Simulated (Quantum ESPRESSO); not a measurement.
**Monolayer T-ZrS2, strain +3 %: surface electronic structure**

How far below the vacuum do the levels of monolayer T-ZrS2, strain +3 % lie, and where along the normal do they sit?

Method: DFT, PBEsol, plane waves, ultrasoft GBRV pseudopotentials, scalar-relativistic, in Quantum ESPRESSO 7.5.

### 1. The starting structure

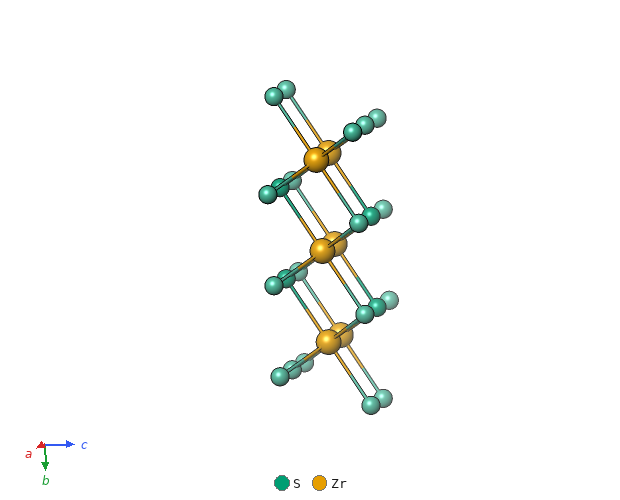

The cell as given, from the side, with the c axis across the page (sulfur teal, zirconium orange). 1×2×1 cells are drawn. Some periodic images of atoms are drawn too.

The cell holds 3 atoms: 2 S and 1 Zr. Its edges and angles: a = 3.739 Å, b = 3.739 Å, c = 17.916 Å, α = 90.0°, β = 90.0°, γ = 120.0°. It derives from ZrS2. How the cell was made: sheets cut from a layered crystal; 1 sheet; biaxial strain (%): 3. Regions: L1, 1 atom (1 S); L2, 1 atom (1 Zr); L3, 1 atom (1 S). Vacuum lies along c.

### 2. Relaxation

The cut or typed positions aren't at rest, and spectra shift with geometry, so the relaxation comes first. A dispersion term is on.

Input file relax.in:

```
&control
  calculation = 'relax'
  prefix = 'pes'
  outdir = './tmp'
  pseudo_dir = './pp'
  tprnfor = .true.
  nstep = 45
  forc_conv_thr = 0.00117
/
&system
  ibrav = 0
  nat = 3
  ntyp = 2
  ecutwfc = 40.0
  ecutrho = 200.0
  occupations = 'smearing'
  nbnd = 20
  smearing = 'fd'
  degauss = 0.00147
  vdw_corr = 'dft-d3'
  dftd3_version = 4
/
&electrons
  conv_thr = 1.8e-08
  mixing_beta = 0.3
  electron_maxstep = 120
  mixing_mode = 'local-TF'
/
&ions
/
ATOMIC_SPECIES
S 32.0600 s_pbesol_v1.4.uspp.F.UPF
Zr 91.2240 zr_pbesol_v1.uspp.F.UPF
CELL_PARAMETERS angstrom
 3.738899012 0.000000000 0.000000000
 -1.869449506 3.237981527 0.000000000
 0.000000000 0.000000000 17.915640000
ATOMIC_POSITIONS crystal
S 0.333333333 0.666666667 0.581371360
Zr 0.000000000 0.000000000 0.500000000
S 0.666666667 0.333333333 0.418628640
K_POINTS automatic
6 6 1 0 0 0
```

Run with:

```bash
OMP_NUM_THREADS=1 mpirun -n 4 pw.x -nk 4 -in relax.in > relax.out
```

The program printed:

```text
Program PWSCF v.7.5 starts

     This program is part of the open-source Quantum ESPRESSO suite
     for quantum simulation of materials; please cite
         "P. Giannozzi et al., J. Phys.:Condens. Matter 21 395502 (2009);
         "P. Giannozzi et al., J. Phys.:Condens. Matter 29 465901 (2017);
         "P. Giannozzi et al., J. Chem. Phys. 152 154105 (2020);
          URL
     in publications or presentations arising from this work. More details at

     Parallel version (MPI & OpenMP), running on       4 processor cores
     Number of MPI processes:                 4
     Threads/MPI process:                     1

     MPI processes distributed on     1 nodes
     561322 MiB available memory on the printing compute node when the environment starts

     Current dimensions of program PWSCF are:
     Max number of different atomic species (ntypx) = 10
     Max number of k-points (npk) =  40000
     Max angular momentum in pseudopotentials (lmaxx) =  4
     Message from routine setup:
     using ibrav=0 with symmetry is DISCOURAGED, use correct ibrav instead

     K-points division:     npool     =       4
     Subspace diagonalization in iterative solution of the eigenvalue problem:
     a serial algorithm will be used

     G-vector sticks info
     --------------------
     sticks:   dense  smooth     PW     G-vecs:    dense   smooth      PW
     Sum         685     559    163                69825    50099    8193

     Using Slab Decomposition

     bravais-lattice index     =            0
     lattice parameter (alat)  =       7.0655  a.u.
     unit-cell volume          =    1463.6830 (a.u.)^3
     number of atoms/cell      =            3
     number of atomic types    =            2
     number of electrons       =        24.00
     number of Kohn-Sham states=           20
     kinetic-energy cutoff     =      40.0000  Ry
     charge density cutoff     =     200.0000  Ry
     scf convergence threshold =      1.8E-08
     mixing beta               =       0.3000
     number of iterations used =            8  local-TF  mixing
     energy convergence thresh.=      1.0E-04
     force convergence thresh. =      1.2E-03
     Exchange-correlation= SLA  PW   PSX  PSC
                           (   1   4  10   8   0   0   0)
     nstep                     =           45

     celldm(1)=   7.065495  celldm(2)=   0.000000  celldm(3)=   0.000000
     celldm(4)=   0.000000  celldm(5)=   0.000000  celldm(6)=   0.000000

     crystal axes: (cart. coord. in units of alat)
               a(1) = (   1.000000   0.000000   0.000000 )
               a(2) = (  -0.500000   0.866025   0.000000 )
               a(3) = (   0.000000   0.000000   4.791689 )

     reciprocal axes: (cart. coord. in units 2 pi/alat)
               b(1) = (  1.000000  0.577350 -0.000000 )
               b(2) = (  0.000000  1.154701  0.000000 )
               b(3) = (  0.000000 -0.000000  0.208695 )

     PseudoPot. # 1 for S  read from file:
     ./pp/s_pbesol_v1.4.uspp.F.UPF
     Pseudo is Ultrasoft + core correction, Zval =  6.0
     Generated by new atomic code, or converted to UPF format
     Using radial grid of  907 points,  6 beta functions with:
                l(1) =   0
                l(2) =   0
                l(3) =   1
                l(4) =   1
                l(5) =   2
                l(6) =   2
     Q(r) pseudized with  8 coefficients,  rinner =    1.300   1.300   1.300
                                                       1.300   1.300

     PseudoPot. # 2 for Zr read from file:
     ./pp/zr_pbesol_v1.uspp.F.UPF
     Pseudo is Ultrasoft + core correction, Zval = 12.0
     Generated by new atomic code, or converted to UPF format
     Using radial grid of  887 points,  6 beta functions with:
                l(1) =   0
                l(2) =   0
                l(3) =   1
                l(4) =   1
                l(5) =   2
                l(6) =   2
     Q(r) pseudized with  6 coefficients,  rinner =    1.200   1.200   1.200
                                                       1.200   1.200

     atomic species   valence    mass     pseudopotential
     S                 6.00    32.06000     S ( 1.00)
     Zr               12.00    91.22400     Zr( 1.00)

     12 Sym. Ops., with inversion, found

   Cartesian axes

     site n.     atom                  positions (alat units)
         1        S      tau(   1) = (  -0.0000000   0.5773503   2.7857506  )
         2        Zr     tau(   2) = (   0.0000000   0.0000000   2.3958443  )
         3        S      tau(   3) = (   0.5000000   0.2886751   2.0059381  )

     --------------------------------------------
     DFT-D3 Dispersion Correction (3-body terms):
     --------------------------------------------
       Reference C6 values for interpolation:

         atom   Coordination number   C6
         S          0.000           268.01
         S          0.995           261.99
         S          1.990           251.62
         Zr         0.000          3645.44
         Zr         1.935          1137.36
         Zr         3.911           917.38

       Values used:

         atom   Coordination number  R0_AB[au]  C6      C8
         S          3.095            3.128    251.62  12327.26
         Zr         8.727            3.836    917.38 152111.45
         S          3.095            3.128    251.62  12327.26

         Molecular C6 ( Ry / a.u.^6 ) =      3828.54

     number of k points=     7  Fermi-Dirac smearing, width (Ry)=  0.0015
                       cart. coord. in units 2pi/alat
        k(    1) = (   0.0000000   0.0000000   0.0000000), wk =   0.0555556
        k(    2) = (   0.0000000   0.1924501   0.0000000), wk =   0.3333333
        k(    3) = (   0.0000000   0.3849002   0.0000000), wk =   0.3333333
        k(    4) = (   0.0000000  -0.5773503   0.0000000), wk =   0.1666667
        k(    5) = (   0.1666667   0.2886751   0.0000000), wk =   0.3333333
        k(    6) = (   0.1666667   0.4811252   0.0000000), wk =   0.6666667
        k(    7) = (   0.3333333   0.5773503   0.0000000), wk =   0.1111111

     Dense  grid:    69825 G-vectors     FFT dimensions: (  32,  32, 160)

     Smooth grid:    50099 G-vectors     FFT dimensions: (  30,  30, 144)

     Estimated max dynamical RAM per process >     106.56 MB

     Estimated total dynamical RAM >     375.10 MB

     Initial potential from superposition of free atoms

     starting charge      23.9980, renormalised to      24.0000

     negative rho (up, down):  6.145E-02 0.000E+00
     Starting wfcs are   21 randomized atomic wfcs

     total cpu time spent up to now is        2.4 secs

[...]
k = 0.0000-0.5774 0.0000 (  6276 PWs)   bands (ev):

[...]
k = 0.1667 0.4811 0.0000 (  6259 PWs)   bands (ev):

[...]
k = 0.3333 0.5774 0.0000 (  6315 PWs)   bands (ev):

[...]
2.9736   6.4724   6.7120   6.7120

     the Fermi energy is    -1.7293 ev

!    total energy              =    -147.53410211 Ry
     estimated scf accuracy    <          8.1E-11 Ry
     smearing contrib. (-TS)   =      -0.00000000 Ry
     internal energy E=F+TS    =    -147.53410211 Ry

     The total energy is F=E-TS. E is the sum of the following terms:
     one-electron contribution =    -602.99704595 Ry
     hartree contribution      =     301.59520246 Ry
     xc contribution           =     -34.33285205 Ry
     ewald contribution        =     188.24175149 Ry
     DFT-D3 Dispersion         =      -0.04115806 Ry

     convergence has been achieved in  12 iterations

     negative rho (up, down):  6.382E-02 0.000E+00

     Forces acting on atoms (cartesian axes, Ry/au):

     atom    1 type  1   force =     0.00000000    0.00000000    0.00010083
     atom    2 type  2   force =     0.00000000    0.00000000    0.00000000
     atom    3 type  1   force =     0.00000000    0.00000000   -0.00010083

     Total force =     0.000143     Total SCF correction =     0.000022
     SCF correction compared to forces is large: reduce conv_thr to get better values
     Energy error            =      1.6E-04 Ry
     Gradient error          =      1.0E-04 Ry/Bohr

     number of scf cycles    =   5
     number of bfgs steps    =   4

     energy             old  =    -147.5339371284 Ry
     energy             new  =    -147.5341021130 Ry

     CASE: energy            _new < energy            _old

     new trust radius        =       0.0004724943 bohr
     new conv_thr            =       0.0000000002 Ry

ATOMIC_POSITIONS (crystal)
S                0.3333333330        0.6666666670        0.5776454148
Zr               0.0000000000        0.0000000000        0.5000000000
S                0.6666666670        0.3333333330        0.4223545852

     XML data file
     NEW-OLD atomic charge density approx. for the potential

     negative rho (up, down):  6.382E-02 0.000E+00

     total cpu time spent up to now is       48.8 secs

     per-process dynamical memory:    60.5 Mb

     Self-consistent Calculation

     iteration #  1     ecut=    40.00 Ry     beta= 0.30
     Davidson diagonalization with overlap
     ethr =  1.00E-06,  avg # of iterations =  2.0

     Threshold (ethr) on eigenvalues was too large:
     Diagonalizing with lowered threshold

     Davidson diagonalization with overlap
     ethr =  1.36E-10,  avg # of iterations =  5.0

     negative rho (up, down):  6.382E-02 0.000E+00

     total cpu time spent up to now is       50.0 secs

     total energy              =    -147.53410217 Ry
     estimated scf accuracy    <       0.00000005 Ry

     iteration #  2     ecut=    40.00 Ry     beta= 0.30
     Davidson diagonalization with overlap
     ethr =  1.96E-10,  avg # of iterations =  1.0

     negative rho (up, down):  6.382E-02 0.000E+00

     total cpu time spent up to now is       50.7 secs

     total energy              =    -147.53410215 Ry
     estimated scf accuracy    <       0.00000002 Ry

     iteration #  3     ecut=    40.00 Ry     beta= 0.30
     Davidson diagonalization with overlap
     ethr =  1.04E-10,  avg # of iterations =  2.0

     negative rho (up, down):  6.382E-02 0.000E+00

     total cpu time spent up to now is       51.4 secs

     total energy              =    -147.53410216 Ry
     estimated scf accuracy    <          1.1E-09 Ry

     iteration #  4     ecut=    40.00 Ry     beta= 0.30
     Davidson diagonalization with overlap
     ethr =  4.79E-12,  avg # of iterations =  2.3

     negative rho (up, down):  6.382E-02 0.000E+00

     total cpu time spent up to now is       52.2 secs

     total energy              =    -147.53410216 Ry
     estimated scf accuracy    <          3.1E-10 Ry

     iteration #  5     ecut=    40.00 Ry     beta= 0.30
     Davidson diagonalization with overlap
     ethr =  1.27E-12,  avg # of iterations =  2.0

     negative rho (up, down):  6.382E-02 0.000E+00

     total cpu time spent up to now is       52.7 secs

     End of self-consistent calculation

          k = 0.0000 0.0000 0.0000 (  6219 PWs)   bands (ev):

[...]
3.1060   3.2447   3.7066   3.9984

          k = 0.0000 0.1925 0.0000 (  6238 PWs)   bands (ev):

[...]
2.9309   3.9058   4.3913   4.7266

          k = 0.0000 0.3849 0.0000 (  6248 PWs)   bands (ev):

[...]
3.0875   4.4415   5.3128   5.6194

          k = 0.0000-0.5774 0.0000 (  6276 PWs)   bands (ev):

   -51.0882 -29.2760 -29.1442 -29.0987 -13.7713 -13.2851  -6.4738  -4.9400
    -4.7129  -4.3344  -3.3250  -3.3128  -0.9668   0.8823   1.0517   3.3654
     4.0038   4.0957   4.9372   6.2306

          k = 0.1667 0.2887 0.0000 (  6235 PWs)   bands (ev):

   -51.0939 -29.1812 -29.1635 -29.0913 -13.9463 -13.5058  -5.5058  -5.3012
    -4.9002  -4.2698  -3.7812  -2.6153  -0.1837   0.1301   1.1235   2.3164
     2.6927   4.8184   5.1532   5.7102

          k = 0.1667 0.4811 0.0000 (  6259 PWs)   bands (ev):

   -51.0882 -29.2463 -29.1453 -29.1285 -13.6556 -13.4131  -6.0376  -5.3343
    -4.5750  -4.2129  -4.0520  -3.2515  -0.3480   0.7114   0.9513   2.6603
     3.6535   5.1624   5.7365   6.1806

          k = 0.3333 0.5774 0.0000 (  6315 PWs)   bands (ev):

   -51.0864 -29.2049 -29.2049 -29.1389 -13.4688 -13.4688  -5.4785  -5.4785
    -5.3723  -3.9543  -3.9543  -3.7290  -0.1401   0.8642   0.8642   2.9732
     2.9732   6.4714   6.7115   6.7115

     the Fermi energy is    -1.7297 ev

!    total energy              =    -147.53410216 Ry
     estimated scf accuracy    <          1.2E-10 Ry
     smearing contrib. (-TS)   =      -0.00000000 Ry
     internal energy E=F+TS    =    -147.53410216 Ry

     The total energy is F=E-TS. E is the sum of the following terms:
     one-electron contribution =    -602.95675488 Ry
     hartree contribution      =     301.57481158 Ry
     xc contribution           =     -34.33256865 Ry
     ewald contribution        =     188.22156653 Ry
     DFT-D3 Dispersion         =      -0.04115673 Ry

     convergence has been achieved in   5 iterations

     negative rho (up, down):  6.382E-02 0.000E+00

     Forces acting on atoms (cartesian axes, Ry/au):

     atom    1 type  1   force =    -0.00000000   -0.00000000    0.00000431
     atom    2 type  2   force =     0.00000000    0.00000000    0.00000000
     atom    3 type  1   force =     0.00000000    0.00000000   -0.00000431

     Total force =     0.000006     Total SCF correction =     0.000006
     SCF correction compared to forces is large: reduce conv_thr to get better values
     Energy error            =      4.7E-08 Ry
     Gradient error          =      4.3E-06 Ry/Bohr

     bfgs converged in   6 scf cycles and   5 bfgs steps
     (criteria: energy <  1.0E-04 Ry, force <  1.2E-03 Ry/Bohr)

     End of BFGS Geometry Optimization

     Final energy             =    -147.5341021601 Ry

     File ./tmp/pes.bfgs deleted, as requested
Begin final coordinates

ATOMIC_POSITIONS (crystal)
S                0.3333333330        0.6666666670        0.5776454148
Zr               0.0000000000        0.0000000000        0.5000000000
S                0.6666666670        0.3333333330        0.4223545852
End final coordinates

     XML data file, charge density, pseudopotentials, collected wavefunctions

     Called by init_run:

     Called by electrons:

     Called by c_bands:

     Called by *egterg:

     Called by h_psi:
                                        0.00s GPU  (     539 calls)

     General routines

     Parallel routines

=------------------------------------------------------------------------------=
   JOB DONE.
=------------------------------------------------------------------------------=
```

It took 54 s on 4 MPI ranks of AMD EPYC 9R14 (Zen 4), shared host; 3.6 min of CPU time.

Step by step:

| step | energy less that of the first step (eV) | largest force (eV/Å) |
| --- | --- | --- |
| 1 | 0.0000 | 0.6742 |
| 2 | -0.0168 | 0.5383 |
| 3 | -0.0309 | 0.3860 |
| 4 | -0.0433 | 0.1526 |
| 5 | -0.0455 | 0.0026 |
| 6 | -0.0455 | 0.0001 |

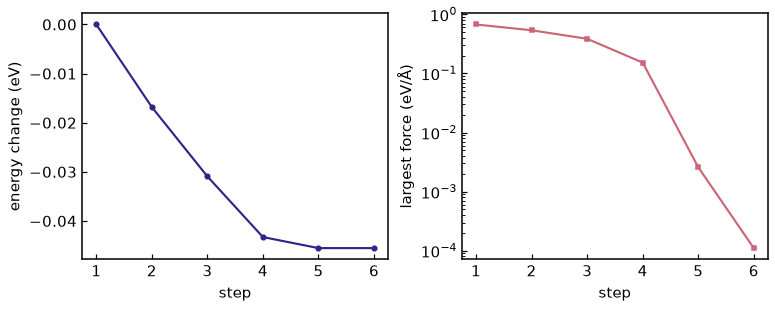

Energy and largest force along the relaxation.

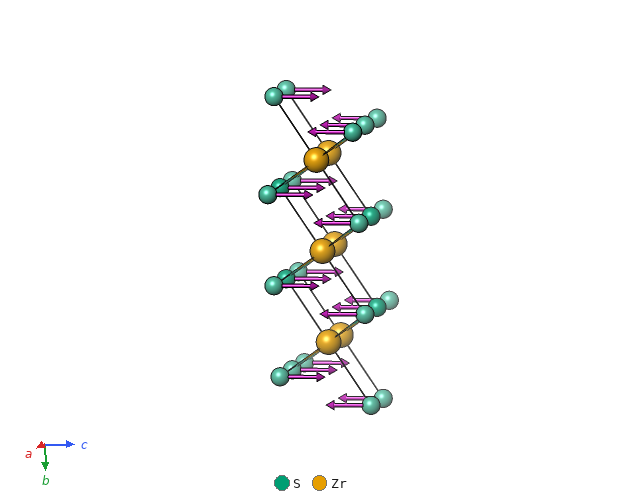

Displacements in the relaxation, exaggerated; the longest in the cell stands for 0.07 Å. 1×2×1 cells are drawn. Some periodic images of atoms are drawn too.

The atoms that moved most (Å):

| atom | dx | dy | dz | length |
| --- | --- | --- | --- | --- |
| S1 | 0.000 | 0.000 | -0.067 | 0.067 |
| S3 | 0.000 | 0.000 | 0.067 | 0.067 |

The relaxed structure:

```cif
data_structure
_symmetry_space_group_name_H-M 'P 1'
_symmetry_Int_Tables_number 1
_cell_length_a 3.7389
_cell_length_b 3.7389
_cell_length_c 17.9156
_cell_angle_alpha 90.000
_cell_angle_beta 90.000
_cell_angle_gamma 120.000
_cell_volume 216.90
loop_
_atom_site_label
_atom_site_type_symbol
_atom_site_fract_x
_atom_site_fract_y
_atom_site_fract_z
_atom_site_occupancy
S1 S 0.33333 0.66667 0.57765 1
Zr2 Zr 0.00000 0.00000 0.50000 1
S3 S 0.66667 0.33333 0.42235 1
```

This step gave:

```yaml
free_energy: -2007.3037 eV
fermi_energy: -1.730 eV
gap_on_the_k_mesh: 1.379 eV
```

The relaxation ends 15 meV an atom lower, with a largest force of 1.1e-4 eV/Å.

(Continued in part 2 of 3.)

[Logs are printed without paths, hosts, clocks, repeated set-up lines and the standing remarks that a program may print on its own settings, such as how far it seeks lower states.]

[Hosts, paths, dates, database ids (printed as entryN), source tags and the programs' standing remarks are cut or masked in the printed files.]

[Maps of the electrostatic potential energy from the unnamed code leave out the sawtooth potential of an applied field or a dipole correction, so their vacuum need not be flat; work functions include it.]
